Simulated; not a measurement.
## NiSi₃: single-point calculation

NiSi₃ (slab, 8 atoms in the cell), computed with DFT, PBEsol, plane waves, PAW, no spin polarisation.

The structure derives from an entry of the Crystallography Open Database. Figures and captions count atoms from 1; the log counts them from 0 in places.

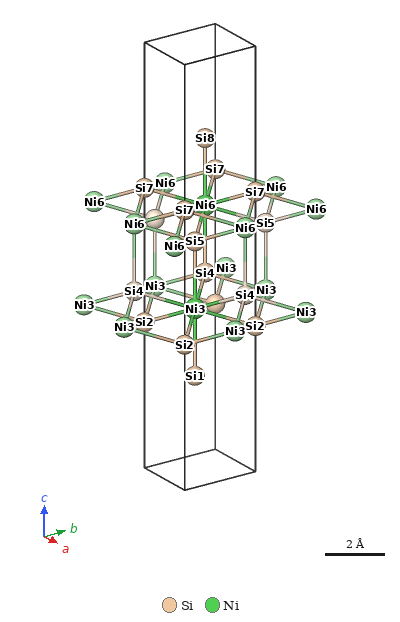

**Figure 1.** The structure (ball-and-stick view of the cell of the calculation, with the vacuum cut short, seen slightly off an axis; neighbours outside the cell are drawn fainter; atoms are numbered from 1 in the order of the input). Near neighbours in the crystal (not all of them lie inside the picture): Si has 1 Ni at 2.33 Å; Si has 3 Ni at 2.33 Å; Ni has 8 Si at 2.33 Å; Si has 4 Ni at 2.33 Å.

### Input
```yaml
crystal:
  lattice:
    - [3.8123023599, 0.0, 0.0]
    - [-1.90615118, 3.3015506906, 0.0]
    - [0.0, 0.0, 22.7818296059]
  atoms:
    - { symbol: Si, position: [0.6666666667, 0.3333333333, 0.3292097312] }
    - { symbol: Si, position: [0.0, 0.0, 0.3975258387] }
    - { symbol: Ni, position: [0.6666666667, 0.3333333333, 0.4316838925] }
    - { symbol: Si, position: [0.3333333333, 0.6666666667, 0.4658419462] }
    - { symbol: Si, position: [0.6666666667, 0.3333333333, 0.5341580538] }
    - { symbol: Ni, position: [0.3333333333, 0.6666666667, 0.5683161075] }
    - { symbol: Si, position: [0.0, 0.0, 0.6024741613] }
    - { symbol: Si, position: [0.3333333333, 0.6666666667, 0.6707902688] }
basis:
  ecutwfc: 420
kpoints:
  mp_grid: { grid: [9, 9, 1] }
hamiltonian:
  xc: pbesol
scf:
  occupations: { method: fermi_dirac, width: 0.005 }
output:
  forces: true
  eigenvalues: true
  stress: true
efield:
  axis: 3
  dipole_correction: true
  ramp_width: 0.04
```

Launched with:
```bash
dft run input.yaml --threads 1 --pin off --max-ram 2560MiB --backend cpu --events-out ev --progress --plain --runs-dir out
```

### Output
```
Engine: dft, aarch64-unknown-linux-gnu
Pseudopotentials: kind: paw
Pseudopotential: Si, paw, valence charge 4, recommended cutoff 420 eV (normal), Si.paw
Pseudopotential: Ni, paw, valence charge 18, recommended cutoff 420 eV (normal), Ni.paw
Functional definition: PBEsol
  exchange = pbesol_x
  correlation = pbesol_c
Crystal: 8 atoms, lattice volume = 286.744 Å³
Basis set: ecut = 420 eV, 5609 PW (Γ), exchange–correlation on 54×54×320 points (8 copies of the dense FFT grid, shifted against one another)
Bands: 38, of which v1, the nominal top of the filled ones, is band 30 counted from 1 (29 counted from 0)
Symmetry: 6 space group operations
k-points: 12 of 81 (time reversal used)
Non-local potential: Si, projectors of the file, l = 0: 2, l = 1: 2, l = 2: 2
Non-local potential: Ni, projectors of the file, l = 0: 3, l = 1: 2, l = 2: 3, l = 3: 1
PAW form: soft (Blöchl's): semilocal exchange-correlation on the pseudo side does not see the compensation charge
PAW frozen core: Si, regenerated for the run's functional, and the local potential with it (the file was generated under x = pbe(κ = 0.804, μ = 0.2195149727645171), c = pbe(β = 0.06672455060314922))
PAW frozen core: Ni, regenerated for the run's functional, and the local potential with it (the file was generated under x = pbe(κ = 0.804, μ = 0.2195149727645171), c = pbe(β = 0.06672455060314922))
PAW one-centre angular grid: Si, 110 points (default); XC on 64 Gauss nodes
PAW one-centre angular grid: Ni, 590 points (default); XC on 64 Gauss nodes
Initial density: superposition of atomic densities (neutral atoms: chi_scale 0, normalization atom), corrected by the library's trained network
Initial wavefunctions: pseudopotential atomic-orbital guess
Functional: x = pbesol(κ = 0.804, μ = 0.12345679012345678), c = pbesol(β = 0.046)
SCF iter   1: F=—  HF=-15338.912550 eV  |F-HF|=—  |Δ(HF+E_count)|=         —  Δρ=1.20e-2  dr2=4.28e-1  ethr=1.77e-3  p=0.000 e·Å  D=6.75e-14 V/Å  ΔV_dip=-0.00 eV  dr2_dipole=3.51e-7  V_vac-E_F(+/−)=4.46/4.46 eV  ⟨swp⟩=11.3  Hψ=2622  notcnv=0
efield: sawtooth ramp at fractional position 0.9800 (placed from the atoms, in the widest stretch of the axis that holds none; the zero of the levels goes with the place), width 0.0400; the density the first Hamiltonian is built on has a dipole p = 0.000 e·Å; the dipole correction subtracts the counter field D = 6.75e-14 V/Å, which shifts the + side's vacuum level by -0.00 eV against the − side's; the planar-averaged density in the ramp window peaks in size at 5.7e-6 e/Å³
preconditioner: auto → LDOS  [insulator: Δε(μ)=0.037 eV  Ē_g=6.933 eV  σ=0.005 eV  W_gap=0.95  n_scr=56 (ndim 8)  ℏωp=14.5 eV  f_vac=0.510  D(μ)=1.77/eV (n_scr^D=6)  ε∞_Penn≈5.4  β→1.0]
SCF iter   2: F=—  HF=-15338.964179 eV  |F-HF|=—  |Δ(HF+E_count)|=   5.16e-2  Δρ=2.02e-2  dr2=8.22e-1  ethr=7.14e-4  p=-0.000 e·Å  D=-1.77e-5 V/Å  ΔV_dip=0.00 eV  dr2_dipole=2.59e-7  V_vac-E_F(+/−)=5.27/5.27 eV  ⟨swp⟩=4.4  Hψ=1012  notcnv=0  defer=28
SCF iter   3: F=—  HF=-15338.879908 eV  |F-HF|=—  |Δ(HF+E_count)|=   8.43e-2  Δρ=5.22e-3  dr2=5.28e-2  ethr=7.14e-4  p=-0.000 e·Å  D=-1.18e-5 V/Å  ΔV_dip=0.00 eV  dr2_dipole=1.47e-7  V_vac-E_F(+/−)=5.05/5.05 eV  ⟨swp⟩=2.0  Hψ=642  notcnv=0  defer=28
SCF iter   4: F=—  HF=-15338.874168 eV  |F-HF|=—  |Δ(HF+E_count)|=   5.74e-3  Δρ=1.21e-3  dr2=3.67e-3  ethr=8.79e-5  p=-0.000 e·Å  D=-5.69e-6 V/Å  ΔV_dip=0.00 eV  dr2_dipole=6.77e-8  V_vac-E_F(+/−)=5.03/5.03 eV  ⟨swp⟩=2.5  Hψ=704  notcnv=0  defer=28
SCF iter   5: F=—  HF=-15338.873973 eV  |F-HF|=—  |Δ(HF+E_count)|=   1.95e-4  Δρ=1.85e-4  dr2=7.05e-4  ethr=6.12e-6  p=-0.000 e·Å  D=-4.75e-6 V/Å  ΔV_dip=0.00 eV  dr2_dipole=3.83e-8  V_vac-E_F(+/−)=5.04/5.04 eV  ⟨swp⟩=2.3  Hψ=831  notcnv=0  defer=28
SCF iter   6: F=—  HF=-15338.873934 eV  |F-HF|=—  |Δ(HF+E_count)|=   3.82e-5  Δρ=2.02e-4  dr2=1.39e-4  ethr=1.17e-6  p=-0.000 e·Å  D=-4.73e-6 V/Å  ΔV_dip=0.00 eV  dr2_dipole=1.93e-8  V_vac-E_F(+/−)=5.03/5.03 eV  ⟨swp⟩=2.8  Hψ=717  notcnv=0  defer=28
SCF iter   7: F=—  HF=-15338.873916 eV  |F-HF|=—  |Δ(HF+E_count)|=   1.86e-5  Δρ=4.36e-5  dr2=1.44e-5  ethr=2.31e-7  p=-0.000 e·Å  D=-2.18e-6 V/Å  ΔV_dip=0.00 eV  dr2_dipole=8.26e-9  V_vac-E_F(+/−)=5.03/5.03 eV  ⟨swp⟩=2.3  Hψ=674  notcnv=0  defer=28
SCF iter   8: F=—  HF=-15338.873960 eV  |F-HF|=—  |Δ(HF+E_count)|=   4.39e-5  Δρ=2.87e-5  dr2=2.44e-6  ethr=2.40e-8  p=-0.000 e·Å  D=-6.78e-7 V/Å  ΔV_dip=0.00 eV  dr2_dipole=3.71e-9  V_vac-E_F(+/−)=5.03/5.03 eV  ⟨swp⟩=2.0  Hψ=670  notcnv=0  defer=28
SCF iter   9: F=—  HF=-15338.873960 eV  |F-HF|=—  |Δ(HF+E_count)|=   2.82e-7  Δρ=6.06e-6  dr2=3.40e-7  ethr=4.06e-9  p=-0.000 e·Å  D=-9.20e-7 V/Å  ΔV_dip=0.00 eV  dr2_dipole=2.64e-9  V_vac-E_F(+/−)=5.03/5.03 eV  ⟨swp⟩=2.1  Hψ=687  notcnv=0  defer=28
SCF iter  10: F=-15338.873960 eV  HF=-15338.873960 eV  |F-HF|=2.11e-8  |Δ(HF+E_count)|=   1.00e-7  Δρ=4.17e-6  dr2=4.78e-8  ethr=1.67e-10  p=-0.000 e·Å  D=-7.03e-7 V/Å  ΔV_dip=0.00 eV  dr2_dipole=1.66e-9  V_vac-E_F(+/−)=5.03/5.03 eV  ⟨swp⟩=16.1  Hψ=2424  notcnv=0
SCF 1 converged in 10 iterations: F = -15338.873960 eV  dr2 = 4.78e-8
  greatest PAW one-centre occupation: 1.000 electrons in one spin orbital (limit 2), on the Ni atom at site 2 (counted from 0), in its partial waves of l = 1
```

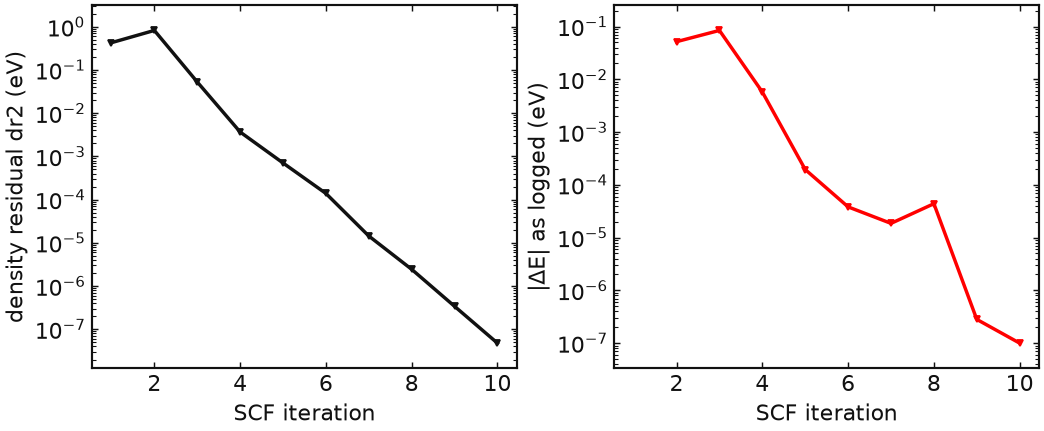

**Figure 2.** Convergence of the self-consistent field: density residual dr2 and size of the energy change against the SCF iteration. The residual falls almost steadily, with no more than small rises.

```
SCF converged after 10 iterations
Free energy (F): -15338.873960 eV
Harris-Foulkes:  -15338.873960 eV  (|F-HF|=2.11e-8)
Internal energy: -15338.873153 eV  (E = F + TS)
E sigma→0 (E₀):  -15338.873557 eV
Entropy (-TS):   -0.000807 eV (-0.101 meV/atom)
Fermi energy:    1.551921 eV
Dipole field:    D = 0.000045 V/Å  (p = 0.000071 e·Å, saw-weighted, corrected)
Work function:   Φ+ = 5.0294 eV   Φ− = 5.0304 eV
Levels:          The Fermi level and band energies are counted from a zero that moves with the ramp; work functions are not
--- Per-component energies (eV) ---
  E_band       = -1308.422600
  E_kinetic    = 810.925312
  E_local      = -55615.726150  (includes V_loc(G=0)·N_el)
  E_nonlocal   = 1413.037916
  E_hartree    = 26817.015824
  E_xc         = -500.840960
  E_vxc        = -504.577034  (∫ρ·V_xc dr)
  E_paw        = -6173.358918  (= ΣΔE_a)
  E_vpaw       = -1046.129601  (= ΣTr[D̂ρ^β])
  E_aug_tail   = 0.001062  (compensation charges beyond the density's cutoff)
  E_efield     = 0.000000  (sawtooth field / dipole correction)
  E_vefield    = 0.000000  (∫n·V_field dr)
  E_ewald      = 17909.488819
  E_core_change = 0.583942  (= ΣΔE_core)
  E_smearing   = -0.000807  (= −TS)
  E_closure    = -0.000000  (closes the sum)
  Σ components = -15338.873960   (vs F -15338.873960, Δ=0.00e0)
--- Forces (eV/Å), atoms counted from 1 ---
  atom   1  Si    -0.00000000     0.00000000     0.18884137
  atom   2  Si    -0.00000000     0.00000000    -1.07237016
  atom   3  Ni     0.00000000    -0.00000000     0.54700111
  atom   4  Si     0.00000000    -0.00000000     0.25421058
  atom   5  Si     0.00000000     0.00000000    -0.25419982
  atom   6  Ni     0.00000000     0.00000000    -0.54702718
  atom   7  Si     0.00000000    -0.00000000     1.07235598
  atom   8  Si     0.00000000     0.00000000    -0.18882271
  max |Σ_I F_I| component: 1.08e-5 eV/Å
--- Stress (GPa, compression-positive) ---
       -3.502252      -0.000000       0.000000
       -0.000000      -3.502252       0.000000
        0.000000       0.000000       0.804142
  P = ⅓ Tr σ = -2.0668 GPa (-20.668 kbar)
--- Band table (eV; the first three rows and the last of 12) ---
  k-point 0: bands = ["-102.6659", "-102.6659", "-63.2326", "-63.2326", "-63.2325", "-63.2325", "-63.1664", "-63.1659", "-11.7674", "-10.4190", "-8.2353", "-6.5390", "-4.6685", "-3.4262", "-3.4262", "-3.1987", "-3.1987", "-2.0120", "-1.8994", "-1.8994", "-1.8197", "-1.8197", "-1.6029", "-0.3702", "0.7262", "0.7262", "1.9634", "1.9634", "2.5172", "2.6505", "3.2640", "3.2640", "3.2863", "3.8016", "3.8016", "4.5541", "4.9327", "4.9327"]
  k-point 1: bands = ["-102.6659", "-102.6659", "-63.2327", "-63.2326", "-63.2326", "-63.2326", "-63.1664", "-63.1659", "-11.6044", "-10.2576", "-8.1070", "-6.4282", "-4.6430", "-3.7343", "-3.3980", "-3.3572", "-3.1198", "-2.1431", "-1.9937", "-1.9486", "-1.8537", "-1.7834", "-1.4885", "-0.5218", "0.0256", "0.3127", "0.8542", "1.5190", "1.8150", "2.5108", "2.8197", "3.3262", "3.6582", "4.0347", "4.0707", "4.7580", "5.0106", "5.0400"]
  k-point 2: bands = ["-102.6659", "-102.6659", "-63.2329", "-63.2329", "-63.2327", "-63.2326", "-63.1663", "-63.1659", "-11.1199", "-9.7794", "-7.7391", "-6.1680", "-4.8596", "-4.3400", "-3.7964", "-3.3092", "-2.9075", "-2.7309", "-2.1907", "-2.1389", "-1.9142", "-1.7687", "-1.3249", "-1.1661", "-0.6523", "-0.4190", "0.1852", "0.6945", "0.7155", "1.7317", "2.2238", "3.0358", "3.0780", "4.0036", "4.2031", "4.2819", "5.1707", "5.4124"]
  k-point 11: bands = ["-102.6659", "-102.6659", "-63.2332", "-63.2331", "-63.2331", "-63.2331", "-63.1660", "-63.1660", "-7.8596", "-7.8596", "-7.4091", "-6.9854", "-6.1775", "-6.1775", "-4.2507", "-4.1603", "-4.1602", "-2.8878", "-2.8878", "-2.4721", "-2.1212", "-2.1212", "-1.9059", "-1.6040", "-1.2450", "-1.2450", "-0.4348", "-0.3705", "0.1776", "0.1776", "0.8856", "0.8857", "2.9281", "4.4168", "4.4168", "5.1230", "6.2527", "6.5618"]
```

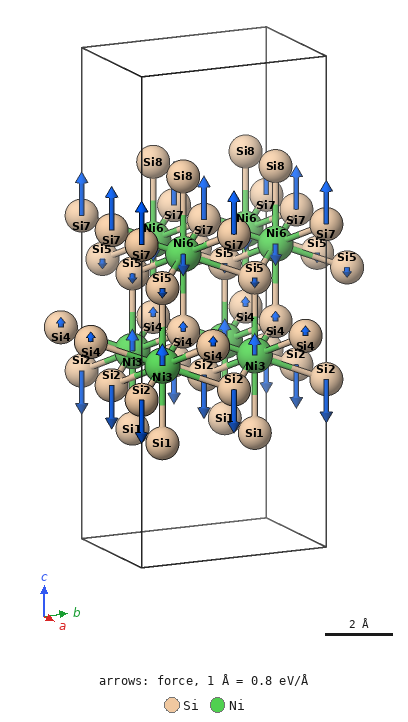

**Figure 3.** Forces on the atoms as blue arrows (ball-and-stick view of the 2 × 2 repeat of the cell, with the vacuum cut short, seen slightly off an axis; bonded neighbours outside the cell are drawn too; atoms are numbered from 1 in the order of the input). The largest act on Si2, Si7 (1.07 eV/Å); Ni3, Ni6 (0.55 eV/Å). The geometry is not a stationary point of this energy.

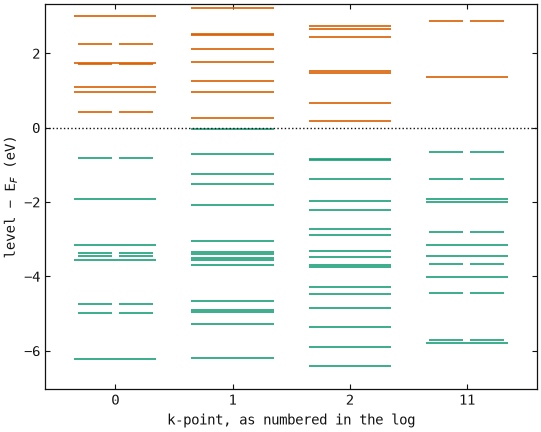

**Figure 4.** Kohn–Sham levels near the Fermi level (dotted) at the few k-points that the log prints; levels within 0.02 eV of each other stand side by side. The system is metallic on the full mesh.

### Key numbers

- outcome: converged
- electrons treated: 60
- free energy: −15338.8740 eV
- Fermi energy: 1.552 eV
- gap on the k-point mesh: none (metallic)
- largest force (length of the vector): 1.072 eV/Å
- hardware: 1 thread of Arm Neoverse V1, 112 GiB of memory available, shared host
- wall time: 17 s
- peak memory: 0.45 GiB

### Remarks

Settings chosen away from the usual ones: scf.occupations.method set to fermi_dirac (from gaussian); scf.occupations.width set to 0.005 (from 0.1). The run has no spin polarisation, so a magnetic state may lie lower.
